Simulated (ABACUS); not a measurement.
Run report: Fe, band-structure run

System: Fe (Im-3m, 1 atom in the cell).
Method: Kohn-Sham DFT of a periodic cell, rPW86PBE, PseudoDojo NC SR 0.5 PBE stringent, spin-polarised (ABACUS 3.10.1).

The structure derives from an entry of the Crystallography Open Database. It belongs to a series of runs on one base structure; here: bands on the converged density.

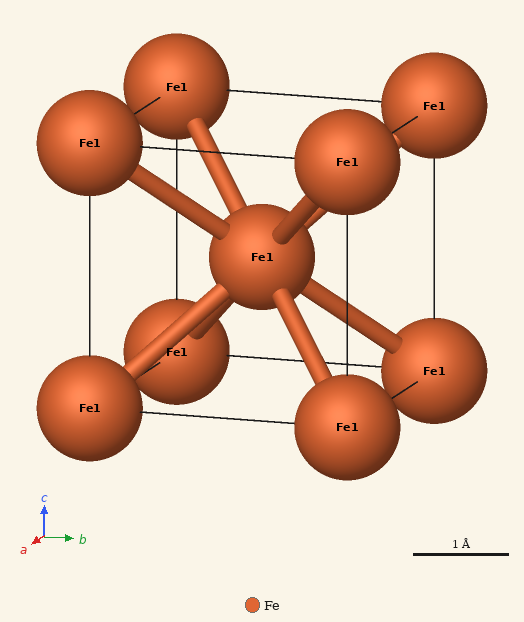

**Figure 1.** The input geometry (ball-and-stick view of the cell 2 times as large as that of the calculation, set on its symmetry axes, seen slightly off an axis; atoms are numbered from 1 in the order of the input). Near neighbours in the crystal (not all of them lie inside the picture): Fe has 8 Fe at 2.50 Å.

Input file
```
INPUT_PARAMETERS
suffix              Fe
calculation         nscf
basis_type          pw
pseudo_dir          ./
symmetry            -1
dft_functional      GGA_X_RPW86+GGA_C_PBE
ecutwfc             119.0
pseudo_rcut         10
nspin               2
nbands              20
ks_solver           dav
smearing_method     fd
smearing_sigma      0.00367493
scf_thr             1e-08
scf_nmax            100
mixing_type         broyden
mixing_beta         0.4
init_chg            file
pw_diag_thr         1e-07
out_band            1
kpar                4
```

File STRU
```
ATOMIC_SPECIES
Fe 55.8450 Fe.upf

LATTICE_CONSTANT
1.8897261246

LATTICE_VECTORS
1.4430000000 1.4430000000 1.4430000000
-1.4430000000 1.4430000000 1.4430000000
-1.4430000000 -1.4430000000 1.4430000000

ATOMIC_POSITIONS
Direct

Fe
0.0
1
0.0000000000 0.0000000000 0.0000000000 1 1 1 mag 3
```

File KPT
```
K_POINTS
8
Line
0.00000000 0.00000000 0.00000000 10 // G
-0.50000000 -0.50000000 -0.50000000 10 // H
0.00000000 0.00000000 -0.50000000 10 // N
0.00000000 0.00000000 0.00000000 10 // G
-0.25000000 0.25000000 -0.25000000 10 // P
-0.50000000 -0.50000000 -0.50000000 1 // H
-0.25000000 0.25000000 -0.25000000 10 // P
0.00000000 0.00000000 -0.50000000 1 // N
```

Hardware: 4 threads of Intel Xeon (Granite Rapids), 16 GiB of memory available, shared host.

Launch command:
```bash
OMP_NUM_THREADS=1 mpirun -np 4 abacus > log
```

Log
```
ABACUS v3.10.1

               Atomic-orbital Based Ab-initio Computation at UStc

 ------------------------------------------------------------------------------------

 READING GENERAL INFORMATION
                           global_out_dir = OUT.Fe/
                           global_in_card = INPUT
                               pseudo_dir = ./
                              orbital_dir =
                                    DSIZE = 4
                                    GSIZE = 1

 READING UNITCELL INFORMATION
                                    ntype = 1
                  lattice constant (Bohr) = 1.88973
              lattice constant (Angstrom) = 1

 READING ATOM TYPE 1
                               atom label = Fe
                      L=0, number of zeta = 1
                      L=1, number of zeta = 1
                      L=2, number of zeta = 1
             number of atom for this type = 1
               magnetization of element 1 = 3

                        TOTAL ATOM NUMBER = 1
DIRECT COORDINATES
    atom                   x                   y                   z     mag                  vx                  vy                  vz
taud_Fe1            0.0000000000        0.0000000000        0.0000000000  3.0000        0.0000000000        0.0000000000        0.0000000000

                          Volume (Bohr^3) = 81.1065
                             Volume (A^3) = 12.0187

 Lattice vectors: (Cartesian coordinate: in unit of a_0)
               +1.443              +1.443              +1.443
               -1.443              +1.443              +1.443
               -1.443              -1.443              +1.443
 Reciprocal vectors: (Cartesian coordinate: in unit of 2 pi/a_0)
              +0.3465                  -0             +0.3465
              -0.3465             +0.3465                  -0
                   +0             -0.3465             +0.3465
 The esolver type has been set to : ksdft_pw

                PAO radial cut off (Bohr) = 10

 Read in pseudopotential file is Fe.upf
                     pseudopotential type = NC
          exchange-correlation functional = PBE
                 nonlocal core correction = 1
                        valence electrons = 16
                                     lmax = 2
                           number of zeta = 4
                     number of projectors = 6
                           L of projector = 0
                           L of projector = 0
                           L of projector = 1
                           L of projector = 1
                           L of projector = 2
                           L of projector = 2
 XC functional updated to : GGA_X_RPW86+GGA_C_PBE
          exchange-correlation functional = GGA_X_RPW86+GGA_C_PBE
     initial pseudo atomic orbital number = 10
 The readin total magnetization is 3

 SETUP THE ELECTRONS NUMBER
            electron number of element Fe = 16
      total electron number of element Fe = 16
            AUTOSET number of electrons:  = 16
                           occupied bands = 8
                                   NBANDS = 20
                                   NLOCAL = 9

%%%%%%%%%%%%%%%%%%%%%%%%%%%%%%%%%%%%%%%%%%%%%%%%%%%%%%%%%%%%%%%%%%%%%%%%%%%%%%%%%%%%%%%%%%%%%%%%%%%%%%%%%%
 Warning: the number of valence electrons in pseudopotential > 8 for Fe: [Ar] 3d6 4s2
 Pseudopotentials with additional electrons can yield (more) accurate outcomes, but may be less efficient.
 If you're confident that your chosen pseudopotential is appropriate, you can safely ignore this warning.
%%%%%%%%%%%%%%%%%%%%%%%%%%%%%%%%%%%%%%%%%%%%%%%%%%%%%%%%%%%%%%%%%%%%%%%%%%%%%%%%%%%%%%%%%%%%%%%%%%%%%%%%%%

 SETUP THE PLANE WAVE BASIS
 energy cutoff for charge/potential (unit:Ry) = 476
            fft grid for charge/potential = [ 36, 36, 36 ]
                        fft grid division = [ 1, 1, 1 ]
        big fft grid for charge/potential = [ 36, 36, 36 ]
                                     nbxx = 46656
                                     nrxx = 46656

 SETUP PLANE WAVES FOR CHARGE/POTENTIAL
                    number of plane waves = 14243
                         number of sticks = 801

 PARALLEL PW FOR CHARGE/POTENTIAL
     PROC   COLUMNS(POT)             PW
        1            801          14243
 --------------- sum -------------------
        1            801          14243
                            number of |g| = 167
                                  max |g| = 42.9824
                                  min |g| = 0

----------- Double Check Mixing Parameters Begin ------------
mixing_type: broyden
mixing_beta: 0.4
mixing_gg0: 1
mixing_gg0_min: 0.1
mixing_beta_mag: 1.6
mixing_gg0_mag: 0
mixing_ndim: 8
----------- Double Check Mixing Parameters End ------------

 SETUP K-POINTS
                                    nspin = 2
                                   nkstot = 62
K-POINTS DIRECT COORDINATES
 KPOINTS    DIRECT_X    DIRECT_Y    DIRECT_Z  WEIGHT
       1  0.00000000  0.00000000  0.00000000  1.0000
       2 -0.05000000 -0.05000000 -0.05000000  1.0000
       3 -0.10000000 -0.10000000 -0.10000000  1.0000
       4 -0.15000000 -0.15000000 -0.15000000  1.0000
       5 -0.20000000 -0.20000000 -0.20000000  1.0000
       6 -0.25000000 -0.25000000 -0.25000000  1.0000
       7 -0.30000000 -0.30000000 -0.30000000  1.0000
       8 -0.35000000 -0.35000000 -0.35000000  1.0000
       9 -0.40000000 -0.40000000 -0.40000000  1.0000
      10 -0.45000000 -0.45000000 -0.45000000  1.0000
      11 -0.50000000 -0.50000000 -0.50000000  1.0000
      12 -0.45000000 -0.45000000 -0.50000000  1.0000
      13 -0.40000000 -0.40000000 -0.50000000  1.0000
      14 -0.35000000 -0.35000000 -0.50000000  1.0000
      15 -0.30000000 -0.30000000 -0.50000000  1.0000
      16 -0.25000000 -0.25000000 -0.50000000  1.0000
      17 -0.20000000 -0.20000000 -0.50000000  1.0000
      18 -0.15000000 -0.15000000 -0.50000000  1.0000
      19 -0.10000000 -0.10000000 -0.50000000  1.0000
      20 -0.05000000 -0.05000000 -0.50000000  1.0000
      21  0.00000000  0.00000000 -0.50000000  1.0000
      22  0.00000000  0.00000000 -0.45000000  1.0000
      23  0.00000000  0.00000000 -0.40000000  1.0000
      24  0.00000000  0.00000000 -0.35000000  1.0000
      25  0.00000000  0.00000000 -0.30000000  1.0000
      26  0.00000000  0.00000000 -0.25000000  1.0000
      27  0.00000000  0.00000000 -0.20000000  1.0000
      28  0.00000000  0.00000000 -0.15000000  1.0000
      29  0.00000000  0.00000000 -0.10000000  1.0000
      30  0.00000000  0.00000000 -0.05000000  1.0000
[... 32 further k points ...]

           k-point number in this process = 16
       minimum distributed K point number = 15
                             nks(nspin=2) = 32
                          nkstot(nspin=2) = 124

[... K-POINTS CARTESIAN COORDINATES: 32 rows ...]

[... K-POINTS DIRECT COORDINATES: 32 rows ...]

 SETUP PLANE WAVES FOR WAVE FUNCTIONS
     energy cutoff for wavefunc (unit:Ry) = 119
              fft grid for wave functions = [ 36, 36, 36 ]
                    number of plane waves = 2347
                         number of sticks = 241

 PARALLEL PW FOR WAVE FUNCTIONS
     PROC   COLUMNS(POT)             PW
        1            241           2347
 --------------- sum -------------------
        1            241           2347

 SETUP NONLOCAL PSEUDOPOTENTIALS IN PLANE WAVE BASIS
 Fe non-local projectors:
 projector 1 L=0
 projector 2 L=0
 projector 3 L=1
 projector 4 L=1
 projector 5 L=2
 projector 6 L=2
      TOTAL NUMBER OF NONLOCAL PROJECTORS = 18

 Init Non-Local PseudoPotential table :
 Init Non-Local-Pseudopotential done.

                                     npwx = 1830

 Make real space PAO into reciprocal space.
       max mesh points in Pseudopotential = 1001
     dq(describe PAO in reciprocal space) = 0.01
                                    max q = 1313

 number of pseudo atomic orbitals for Fe is 4
WARNING: norm of atomic wavefunction # 4 of atomic type Fe is 0.999905, renormalized

 -------------------------------------------
 NONSELF-CONSISTENT
 -------------------------------------------
                                 init_chg = file
 try to read charge from file
 Read in the charge density: OUT.Fe//Fe-CHARGE-DENSITY.restart

 PW ALGORITHM --------------- ION=   1  ELEC=   1--------------------------------
 k(1/124) Iter steps (avg)=11 threshold=1e-07
 k(2/124) Iter steps (avg)=11 threshold=1e-07
 k(3/124) Iter steps (avg)=11 threshold=1e-07
 k(4/124) Iter steps (avg)=14 threshold=1e-07
 k(5/124) Iter steps (avg)=16 threshold=1e-07
 k(6/124) Iter steps (avg)=19 threshold=1e-07
 k(7/124) Iter steps (avg)=21 threshold=1e-07
 k(8/124) Iter steps (avg)=31 threshold=1e-07
 k(9/124) Iter steps (avg)=20 threshold=1e-07
 k(10/124) Iter steps (avg)=17 threshold=1e-07
 k(11/124) Iter steps (avg)=24 threshold=1e-07
 k(12/124) Iter steps (avg)=18 threshold=1e-07
 k(13/124) Iter steps (avg)=17 threshold=1e-07
 k(14/124) Iter steps (avg)=16 threshold=1e-07
 k(15/124) Iter steps (avg)=18 threshold=1e-07
 k(16/124) Iter steps (avg)=18 threshold=1e-07
 k(17/124) Iter steps (avg)=10 threshold=1e-07
 k(18/124) Iter steps (avg)=10 threshold=1e-07
 k(19/124) Iter steps (avg)=9 threshold=1e-07
 k(20/124) Iter steps (avg)=13 threshold=1e-07
 k(21/124) Iter steps (avg)=16 threshold=1e-07
 k(22/124) Iter steps (avg)=22 threshold=1e-07
 k(23/124) Iter steps (avg)=24 threshold=1e-07
 k(24/124) Iter steps (avg)=28 threshold=1e-07
 k(25/124) Iter steps (avg)=22 threshold=1e-07
 k(26/124) Iter steps (avg)=18 threshold=1e-07
 k(27/124) Iter steps (avg)=20 threshold=1e-07
 k(28/124) Iter steps (avg)=17 threshold=1e-07
 k(29/124) Iter steps (avg)=16 threshold=1e-07
 k(30/124) Iter steps (avg)=16 threshold=1e-07
 k(31/124) Iter steps (avg)=17 threshold=1e-07
 k(32/124) Iter steps (avg)=18 threshold=1e-07
[... levels at 32 k points of this process ...]

          total magnetism (Bohr mag/cell) = 2.27933
       absolute magnetism (Bohr mag/cell) = 2.48941
                        nelec for spin up = 9.13966
                      nelec for spin down = 6.86034

 Density error is 0.00000000000
                          Error Threshold = 1.00000000000e-07
----------------------------------------------------------
     Energy           Rydberg                 eV
----------------------------------------------------------
 E_KohnSham     -253.6027697678      -3450.4426974246
 E_KS(sigma->0) -253.6023523545      -3450.4370182254
 E_Harris       -253.6027697678      -3450.4426974246
 E_band         -16.9659059909       -230.8329932087
 E_one_elec     -111.4280943313      -1516.0570001878
 E_Hartree      65.3963660344        889.7632065618
 E_xc           -36.7439252495       -499.9267502788
 E_Ewald        -170.8262813949      -2324.2107951214
 E_entropy(-TS) -0.0008348266        -0.0113583984
 E_descf        0.0000000000         0.0000000000
 E_exx          0.0000000000         0.0000000000
 E_Fermi        1.2755906815         17.3553015843
----------------------------------------------------------

 charge density convergence is achieved
 final etot is -3450.4426974 eV
 EFERMI = 17.355301584 eV

 STATE ENERGY(eV) AND OCCUPATIONS    NSPIN == 2
SPIN UP :
 1/16 kpoint (Cartesian) = 0.0000 0.0000 0.0000 (1745 pws)
       1       -70.8290      0.0161290
       2       -36.7046      0.0161290
       3       -36.7046      0.0161290
       4       -36.7046      0.0161290
       5        9.23722      0.0161290
       6        14.9740      0.0161290
       7        14.9740      0.0161290
       8        14.9740      0.0161290
       9        16.0395      0.0161290
      10        16.0395      0.0161290
      11        41.4130        0.00000
      12        41.4130        0.00000
      13        41.4130        0.00000
      14        46.4597        0.00000
      15        46.4597        0.00000
      16        48.2963        0.00000
      17        48.2963        0.00000
      18        48.2963        0.00000
      19        48.4164        0.00000
      20        48.4164        0.00000

 2/16 kpoint (Cartesian) = 0.0000 0.0000 -0.034650 (1793 pws)
       1       -70.8260      0.0161290
       2       -36.7155      0.0161290
       3       -36.7102      0.0161290
       4       -36.7102      0.0161290
       5        9.43561      0.0161290
       6        14.9738      0.0161290
       7        14.9738      0.0161290
       8        15.0258      0.0161290
       9        15.9570      0.0161290
      10        16.0720      0.0161290
      11        40.2640        0.00000
      12        41.2051        0.00000
      13        41.2051        0.00000
      14        44.6418        0.00000
      15        46.2304        0.00000
      16        46.2304        0.00000
      17        48.0588        0.00000
      18        48.3466        0.00000
      19        49.9744        0.00000
      20        51.1068        0.00000

 3/16 kpoint (Cartesian) = 0.0000 0.0000 -0.069300 (1793 pws)
       1       -70.8174      0.0161290
       2       -36.7458      0.0161290
       3       -36.7267      0.0161290
       4       -36.7267      0.0161290
       5        10.0130      0.0161290
       6        14.9846      0.0161290
       7        14.9846      0.0161290
       8        15.1767      0.0161290
       9        15.7167      0.0161290
      10        16.1658      0.0161290
      11        38.3828        0.00000
      12        40.1213        0.00000
      13        40.1213        0.00000
      14        42.1124        0.00000
      15        45.4977        0.00000
      16        45.4977        0.00000
      17        48.5037        0.00000
      18        51.2800        0.00000
      19        51.8132        0.00000
      20        54.1638        0.00000

 4/16 kpoint (Cartesian) = 0.0000 0.0000 -0.10395 (1769 pws)
       1       -70.8044      0.0161290
       2       -36.7888      0.0161290
       3       -36.7527      0.0161290
       4       -36.7527      0.0161290
       5        10.9060      0.0161290
       6        15.0356      0.0161290
       7        15.0356      0.0161290
       8        15.3399      0.0161290
       9        15.4138      0.0161290
      10        16.3247      0.0161290
      11        36.6887        0.00000
      12        38.1351        0.00000
      13        38.1351        0.00000
      14        39.7567        0.00000
      15        46.2336        0.00000
      16        46.2336        0.00000
      17        48.7857        0.00000
      18        53.2807        0.00000
      19        55.1718        0.00000
      20        57.4536        0.00000

 5/16 kpoint (Cartesian) = 0.0000 0.0000 -0.13860 (1769 pws)
       1       -70.7884      0.0161290
       2       -36.8356      0.0161290
       3       -36.7859      0.0161290
       4       -36.7859      0.0161290
       5        11.9633      0.0161290
       6        14.8629      0.0161290
       7        15.1622      0.0161290
       8        15.1622      0.0161290
       9        15.7160      0.0161290
      10        16.6190      0.0161290
      11        35.3221        0.00000
      12        35.8788        0.00000
      13        35.8788        0.00000
      14        37.7918        0.00000
      15        47.7825        0.00000
      16        47.7825        0.00000
      17        49.2191        0.00000
      18        54.1804        0.00000
      19        57.5879        0.00000
      20        59.5382        0.00000

 6/16 kpoint (Cartesian) = 0.0000 0.0000 -0.17325 (1773 pws)
       1       -70.7714      0.0161290
       2       -36.8781      0.0161290
       3       -36.8233      0.0161290
       4       -36.8233      0.0161290
       5        12.8652      0.0161290
       6        14.3346      0.0161290
       7        15.3927      0.0161290
       8        15.3927      0.0161290
       9        16.0554      0.0161290
      10        17.2944      0.0124445
      11        33.6485        0.00000
      12        33.6485        0.00000
      13        34.2800        0.00000
      14        36.3197        0.00000
      15        49.8104        0.00000
      16        49.8104        0.00000
      17        49.8338        0.00000
      18        51.7814        0.00000
      19        56.6362        0.00000
      20        64.2991        0.00000

[... levels at 26 further k points ...]

 --------------------------------------------
 !FINAL_ETOT_IS -3450.442697424589 eV
 --------------------------------------------

 Output bands in file: OUT.Fe/BANDS_1.dat

 Output bands in file: OUT.Fe/BANDS_2.dat
```

Standard output
```
ABACUS v3.10.1

               Atomic-orbital Based Ab-initio Computation at UStc

 dft_functional readin is: GGA_X_RPW86+GGA_C_PBE
 dft_functional in pseudopot file is: PBE
 Please make sure this is what you need

%%%%%%%%%%%%%%%%%%%%%%%%%%%%%%%%%%%%%%%%%%%%%%%%%%%%%%%%%%%%%%%%%%%%%%%%%%%%%%%%%%%%%%%%%%%%%%%%%%%%%%%%%
 Warning: the number of valence electrons in pseudopotential > 8 for Fe: [Ar] 3d6 4s2
 Pseudopotentials with additional electrons can yield (more) accurate outcomes, but may be less efficient.
 If you're confident that your chosen pseudopotential is appropriate, you can safely ignore this warning.
%%%%%%%%%%%%%%%%%%%%%%%%%%%%%%%%%%%%%%%%%%%%%%%%%%%%%%%%%%%%%%%%%%%%%%%%%%%%%%%%%%%%%%%%%%%%%%%%%%%%%%%%%

 UNIFORM GRID DIM        : 36 * 36 * 36
 UNIFORM GRID DIM(BIG)   : 36 * 36 * 36
func,idGGA_X_RPW86 144
func,idGGA_C_PBE 130
 ---------------------------------------------------------
 ---------------------------------------------------------
 SPIN    KPOINTS         PROCESSORS  THREADS
 2       124             4           4
 ---------------------------------------------------------
 Use plane wave basis
 ---------------------------------------------------------
 ELEMENT NATOM       XC
 Fe      1
 ---------------------------------------------------------
 Initial plane wave basis and FFT box
 ---------------------------------------------------------
 -------------------------------------------
 NONSELF-CONSISTENT :
 -------------------------------------------
 START CHARGE      : file
 ITER      TMAG       AMAG        ETOT/eV          EDIFF/eV         DRHO     TIME/s
 DA1      2.28e+00   2.49e+00  -3.45044270e+03   0.00000000e+00   0.0000e+00   4.44
```

Summary

| quantity | value |
| --- | --- |
| outcome | converged |
| space group (tolerance 0.01 Å) | Im-3m (229) |
| electrons treated | 16 |
| Fermi energy of the self-consistent step | 17.178 eV |
| net moment of the cell | 2.28 μB |
| integrated absolute moment | 2.49 μB |
| wall time | 4.9 s (CPU time 19 s) |
| peak memory | 0.36 GiB |
